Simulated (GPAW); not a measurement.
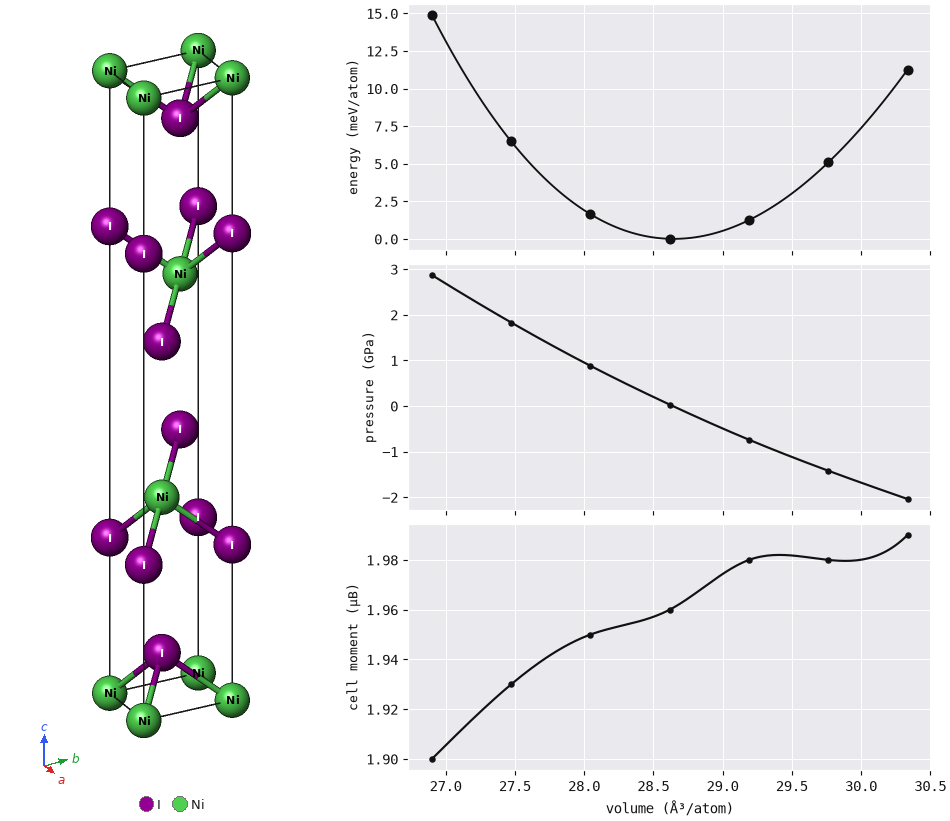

The plot gives the computed energy, pressure and cell moment against volume for NiI₂, space group R-3m (No. 166). The conventional cell is drawn beside the plot.

Cell as given: a = 6.920 Å, b = 6.920 Å, c = 6.920 Å, α = 32.67°, β = 32.67°, γ = 32.67°; 3 atoms.

Calculation (GPAW 26.7.0): PAW DFT in plane waves, on a grid or in atomic orbitals, collinear spins; energies at scaled volumes of the given cell, shape and fractions fixed, counted from the fit's minimum, third-order Birch-Murnaghan fit. Level: PBE, collinear spin.

- k mesh: 8×8×8
- occupations: Fermi–Dirac
- smearing width: 0.05 eV
- potentials: GPAW PAW data sets (gpaw data 1.2.1)
- wave cutoff: 600 eV
- program settings: basis pw

### How stiff is the solid, and where is its volume at rest?

A third-order Birch–Murnaghan fit gives V0 = 28.65 Å³/atom, B0 = 40.1 GPa and B′ = 4.3.

### How does the pressure vary with volume?

It falls from 2.87 GPa at volume 26.90 Å³/atom to −2.04 GPa at 30.34 Å³/atom, and changes sign near 28.64 Å³/atom.

### How does the cell moment vary with volume?

It rises from 1.90 μB at volume 26.90 Å³/atom to 1.99 μB at 30.34 Å³/atom.

Keep in mind: shape and atomic fractions are frozen while scaling, which makes layered, chain and framework solids too stiff.

Time and hardware: the PBE equation of state behind this (3 atoms in its input) took 75 min of wall time on one thread of Arm Neoverse V1. The host was shared with other jobs, which can slow a run.
